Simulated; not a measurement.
# V_C-V_C in C (Fd-3m), charge 0, part 2 of 2

How does the lattice of C (Fd-3m) respond to V_C-V_C at charge 0, and which states lie at the filling edge? The model is a cell of 128 host atoms with 2 C taken out.

Plane-wave PAW DFT, PBEsol; relaxation and single points of a defect supercell.

So far: The structure; Geometry, PBEsol.

## 3. Levels and charges at this geometry

Level of this step: plane-wave PAW DFT, PBEsol; single point of a neutral defect supercell on the structure relaxed with PBEsol; PAW set soft_1.

Defect states can disperse in a cell of this size, so the energy is taken again at a 2×2×2 shifted mesh, on the relaxed structure. This run also reports how far each state near the gap is spread, and the spin density at the nuclei.

The sampling is now a 2×2×2 shifted mesh.

Input file q0_M2.point/input.yaml:

```yaml
crystal:
  checkpoint: "../q0_M2.relax.run"
  host: checkpoint
basis:
  ecutwfc: 420
  xc_grid: 2
hamiltonian:
  xc: pbesol
  pseudopotentials: { kind: paw, paw: { folder: soft_1 }, xc_functional: pbe }
kpoints:
  mp_grid: { grid: [2, 2, 2], shift: [0.5, 0.5, 0.5] }
magnetization:
  spin_polarized: true
  initial_magnetization: 2
  spin_locking: { lock_magnetization: hard }
scf:
  occupations: { method: fermi_dirac, width: 0.01 }
  max_iter: 80
output:
  forces: true
  eigenvalues: true
  charged_corrections:
    epsilon: 5.87
    static_epsilon: 5.87
    defect_position: [0.40625, 0.53125, 0.53125]
  eigenstates: { localisation: true }
  populations: true
  efg: {}
  band_densities: [{ bands: [v1, v1] }, { bands: [c1, c1] }]
  write_density: true
  write_potential: true
  volumetric_format: npy
  elf: true
checkpoint:
  read: "../q0_M2.relax.run"
  write: "../q0_M2.point.run"
  compress: false
  write_wavefunctions: false
  write_every: 100000
```

Started as:

```console
$ dft run input.yaml --threads 4 --pin off --max-ram 15073MiB --backend cpu --events-out ev --progress --plain --runs-dir out
```

Numbers of over 12 decimals in the logs are rounded to 6 here.

Output:

```text
[...]
Warning: at least one further symmetry operation maps every atom of the structure, as the run holds it, onto an atom to within 2.17e-5 (fractional), and is not used: no operation is sought that the atoms, as the run holds them, miss by more than 2.00e-5, [...]
crystal.checkpoint: the structure is that of <dir>, a `relax` run, at its step 6: its result, under pbesol at a charge of 0 e; 126 atoms read, 0 with a starting moment; crystal.structure_sha256 for this input is
[...]
Crystal: 126 atoms, lattice volume = 718.100 Å³
Basis set: ecut = 420 eV, 14163 PW (Γ), exchange–correlation on 144×144×144 points (8 copies of the dense FFT grid, shifted against one another)
Bands: 379, of which v1, the nominal top of the filled ones, is band 252 counted from 1 (251 counted from 0)
Symmetry: 1 space group operations
[...]
k-points: 4 of 8 (time reversal used)
[...]
Stability of the state it starts from, as read at its close in the collinear treatment: not read negative (Ritz values of 1 − χ₀K, real part plus size of imaginary part, from 1.2 to 1.6, by its mixing steps under no symmetry); [...]
Starting moments: Σ|m| = 2 μB on 126 of 126 sites; this step starts from the density that it was given
[...]
iter 1 solved again at ethr=5.56e-6 eV; its pass at ethr=3.10e-3 eV (dr2=2.80e-2 eV) is discarded
[...]
SCF iter  11: F=-31070.918869 eV  HF=-31070.918869 eV  |F-HF|=3.93e-10  |Δ(HF+E_count)|=   1.92e-9  Δρ=1.84e-7 (↑1.84e-7 ↓1.45e-7)  dr2=9.08e-10  dr2_m=5.02e-11  M=2.000 μB ∫|m|=2.152 μB  ethr=3.19e-12  ⟨swp⟩=7.0  Hψ=13182  notcnv=0
SCF 1 converged in 11 iterations: F = -31070.918869 eV  dr2 = 9.08e-10
[...]
SCF converged after 11 iterations
[...]
Magnetization: 2.0000 μB (253.0000 up, 251.0000 down)
Absolute magnetization: 2.1553 μB (∫|ρ↑−ρ↓|, with the PAW one-centre terms)
[...]
Per-site moments (μB) at R_I (Å): [(0.000226038, 0.634590), (0.000216317, 0.634520), (0.000622787, 0.634488), [... 123 left out ...]
Free energy (F): -31070.918869 eV
[...]
Internal energy: -31070.914289 eV  (E = F + TS)
E sigma→0 (E₀):  -31070.916579 eV
Entropy (-TS):   -0.004580 eV (-0.036 meV/atom)
Fermi energy:    14.530545 (↑ 14.530545, ↓ 13.779646) eV
[...]
--- Forces (eV/Å), atoms counted from 1 ---
  atom   1  C      0.02639711     0.03696751     0.03582215
  atom   2  C     -0.02712161    -0.03060171    -0.03051140
  [... 45 atoms left out ...]
  atom  48  C      0.03980652    -0.01663248    -0.02991786
  [... 4 atoms left out ...]
  atom  53  C      0.11575741     0.05668560     0.05474448
  atom  54  C     -0.07820533    -0.03503583     0.19834314
  atom  55  C     -0.03005957    -0.07274791    -0.02492745
  [... 4 atoms left out ...]
  atom  60  C     -0.07834555     0.19961728    -0.03737267
  [... 16 atoms left out ...]
  atom  77  C      0.07781347    -0.19743437     0.03719747
  [... 5 atoms left out ...]
  atom  83  C      0.07717915     0.03758819    -0.19768925
  atom  84  C     -0.11766240    -0.05738663    -0.05689489
  atom  85  C      0.00930708     0.02630577     0.03076378
  [... 5 atoms left out ...]
  atom  91  C      0.00976772     0.03124750     0.02524056
  [... 35 atoms left out ...]
  max |Σ_I F_I| component: 1.01e-5 eV/Å
--- PAW observables at the nuclei: V_zz in 10²¹ V/m², potentials from the cell's mean, atoms counted from 1 ---
  [... 94 lines on atoms farther from the defect left out ...]
  atom  48  C  V_zz =    +0.539859   η = 0.4026   by run symmetry: allowed
            electrostatic potential = -418.911054 V   contact ρ = 860.065740 e/Å³   contact ρ_s (e/Å³): all electrons +0.024047, valence +0.023503
  [... 8 lines on atoms farther from the defect left out ...]
  atom  53  C  V_zz =    +1.235395   η = 0.1196   by run symmetry: allowed
[...]
atom  54  C  V_zz =    +1.241433   η = 0.1539   by run symmetry: allowed
[...]
atom  55  C  V_zz =    +0.522455   η = 0.3717   by run symmetry: allowed
[...]
atom  60  C  V_zz =    +1.240908   η = 0.1536   by run symmetry: allowed
[...]
atom  77  C  V_zz =    +1.241456   η = 0.1533   by run symmetry: allowed
[...]
atom  83  C  V_zz =    +1.241967   η = 0.1532   by run symmetry: allowed
[...]
atom  84  C  V_zz =    +1.234290   η = 0.1192   by run symmetry: allowed
[...]
atom  85  C  V_zz =    +0.542480   η = 0.3730   by run symmetry: allowed
[...]
atom  91  C  V_zz =    +0.542474   η = 0.3736   by run symmetry: allowed
[...]
--- Band table (eV; the first three rows and the last of 8) ---
[...]
[... further k-points left out ...]
--- Löwdin populations: 126 sites ---
  site symbol       q [e]    m [muB]
     0      C      3.9866     0.0004
     1      C      3.9867     0.0004
  [... 45 atoms left out ...]
    47      C      3.9753    -0.0034
  [... 4 atoms left out ...]
    52      C      4.0316     0.2736
    53      C      4.0304     0.2822
    54      C      3.9750    -0.0033
  [... 4 atoms left out ...]
    59      C      4.0303     0.2826
  [... 16 atoms left out ...]
    76      C      4.0304     0.2822
  [... 5 atoms left out ...]
    82      C      4.0304     0.2819
    83      C      4.0316     0.2742
    84      C      3.9748    -0.0031
  [... 5 atoms left out ...]
    90      C      3.9748    -0.0031
  [... 35 atoms left out ...]
  spilling = 0.003492 (of n_electrons = 504.000000)
--- Band densities, each state counted as filled ---
  window                                       electrons  max residual (eV)  cut levels
  bands: [v1, v1]                    1.000000 + 1.000000             2.0e-4           0
  bands: [c1, c1]                    1.000000 + 1.000000             1.9e-4           0
```

Elapsed: 5 min, on 4 threads of Arm Neoverse V2, shared host; peak memory 5.4 GiB.

Reading the cycles: dr2 is the Hartree energy of the density residual (eV), the measure of convergence; HF is the Harris–Foulkes estimate of the energy, which meets the free energy F at convergence.

Under PBEsol at a 2×2×2 shifted mesh the largest force component on this structure is 0.20 eV/Å, so it isn't at rest in these settings.

From eigenstates.tsv, first k-point; energies on the run's zero. The participation number counts the atoms that a state is spread over, of 126; bands count from 0.

```tsv
spin	band	energy (eV)	occupation	participation	largest share on	share
down	245	11.849	1.00	111.8	C4	0.01
down	246	11.984	1.00	49.6	C54	0.05
down	247	12.213	1.00	100.7	C84	0.03
down	248	12.598	1.00	21.5	C54	0.09
down	249	12.704	1.00	112.8	C8	0.01
down	250	12.904	1.00	121.1	C53	0.02
down	251	14.675	0.00	10.6	C53	0.20
down	252	14.776	0.00	11.2	C60	0.15
down	253	15.385	0.00	10.4	C53	0.20
down	254	15.687	0.00	10.3	C60	0.15
down	255	17.820	0.00	105.4	C13	0.01
up	247	12.080	1.00	56.6	C53	0.07
up	248	12.289	1.00	73.1	C54	0.04
up	249	12.654	1.00	108.7	C60	0.01
up	250	12.863	1.00	122.1	C53	0.02
up	251	14.090	1.00	10.9	C84	0.20
up	252	14.177	1.00	11.6	C54	0.14
up	253	14.770	0.00	10.8	C53	0.20
up	254	15.061	0.00	11.1	C54	0.15
up	255	17.808	0.00	105.0	C13	0.01
up	256	17.825	0.00	113.3	C21	0.01
up	257	17.828	0.00	118.9	C43	0.01
```

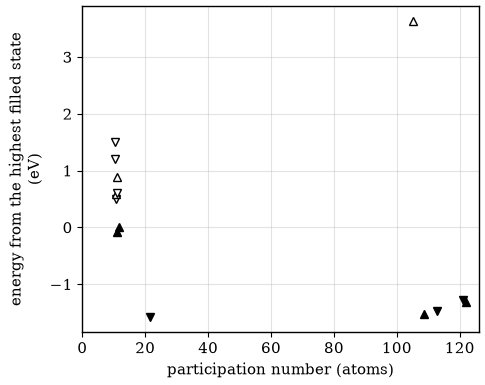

States next to the filling edge at the first k-point: energy against spread. Filled marks are occupied, open marks empty; triangles up and down are the spins.

Valence electrons by atom (Löwdin), nearest atoms first, with the excess over far atoms of the same element, which can also hold differences between inequivalent host sites (the log counts sites from 0):

```tsv
atom	distance from the centre (Å)	electrons	excess
C84	2.02	4.032	0.046
C54	2.02	4.030	0.044
C53	2.02	4.032	0.046
C60	2.02	4.030	0.044
C77	2.02	4.030	0.044
C83	2.03	4.030	0.044
C85	2.60	3.975	-0.011
C91	2.60	3.975	-0.011
```

The largest moments in the atoms' spheres: C60 0.12, C77 0.12, C54 0.12, C83 0.12, C84 0.12, C53 0.12 μB.

Isotropic hyperfine couplings from the contact spin densities (Fermi contact term with core polarisation, no dipolar part), the largest:

```tsv
atom	isotope	distance from the centre (Å)	contact spin density (e/Å³)	A (MHz)
C84	13C	2.02	0.695	57.9
C53	13C	2.02	0.695	57.9
C60	13C	2.02	0.684	57.0
C54	13C	2.02	0.683	56.9
C77	13C	2.02	0.683	56.9
C83	13C	2.03	0.683	56.9
C116	13C	4.43	0.0984	8.2
C21	13C	4.43	0.0983	8.2
C35	13C	4.05	0.0918	7.7
C71	13C	4.05	0.0917	7.6
```

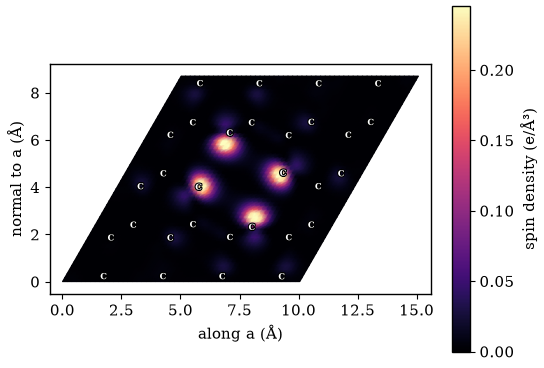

Spin density in the ac plane at fractional y = 0.531, through the centre, with atoms of C within 0.45 Å of it.

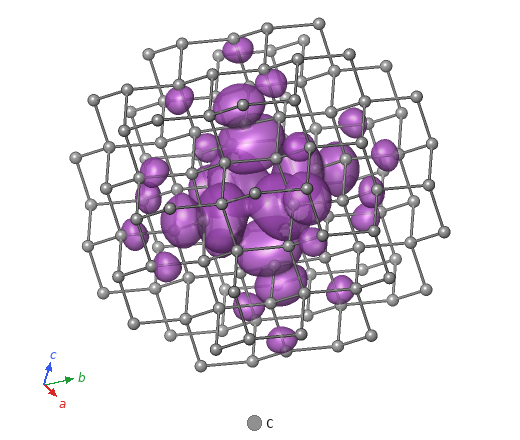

Surface of spin density = 0.012 e/Å³, which holds about 70 % of the integral of its size. Atoms within 5.5 Å of the centre are drawn.

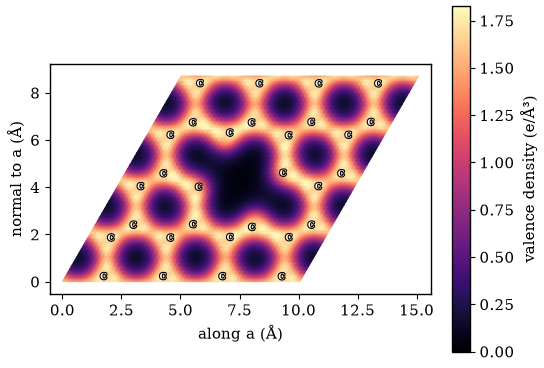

Valence density in the ac plane at fractional y = 0.531, through the centre, with atoms of C within 0.45 Å of it. It is the smooth field of the valence electrons, not physical close to the nuclei.

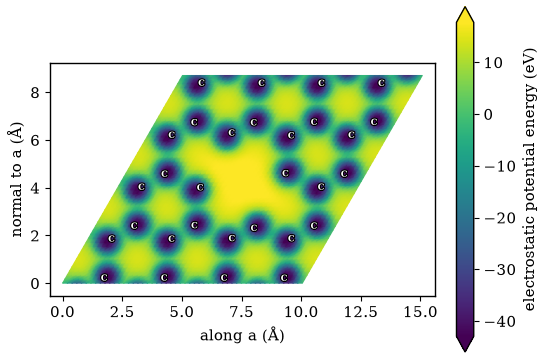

Electrostatic potential energy in the ac plane at fractional y = 0.531, through the centre, with atoms of C within 0.45 Å of it. With pseudopotentials it is smooth inside the atoms' cores, unlike the true potential.

## 4. Summary of results

```yaml
charge: 0
total_moment: 2.00 μB, locked in the input
energy_gained_in_the_first_finished_relaxation_of_this_state_as_set_up: 7.80 eV, from the randomly displaced start
largest_displacement_from_the_ideal_sites: 0.09 Å
atoms_nearest_to_the_centre: C 2.02, C 2.02, C 2.02, C 2.02, C 2.02, C 2.03 Å
states_at_the_filling_edge: filled in part
```

In words: At charge 0 the cell relaxes by 7.80 eV from its start (a figure that depends in part on that start) in its first finished relaxation; after the last one (PBEsol) atoms stand up to 0.09 Å from the ideal sites. place-levels (PBEsol) holds charge 0 at 2 μB (lowest) and 0 μB (0.14 eV over the lowest), and puts (+1/0) at 0.68 eV and (0/−1) at 1.83 eV above the valence top, with a gap of 4.02 eV. The energy fell by 7.802 eV from the randomly displaced start; against the sites as typed, C60 ends farthest off, by 0.09 Å, once the mean shift is taken out. Under PBEsol at a 2×2×2 shifted mesh, some levels at the filling edge are filled in part, under a smearing of 0.01 eV. Limits: PBEsol makes the gap too small and tends to spread out bound carriers; force components of up to 0.20 eV/Å remain in a run at the final settings.

[Logs are printed without paths, hosts, clocks, repeated set-up lines and the standing remarks that a program may print on its own settings, such as how far it seeks lower states.]

[Hosts, paths, dates, database ids (printed as entryN), source tags and the programs' standing remarks are cut or masked in the printed files.]

[A defect's name tells the site on which it was built; relaxed atoms can leave that site.]

[For some hosts the program warned that the k-mesh of the response run may be too coarse for force constants and the static dielectric constant; such warnings are not shown here.]
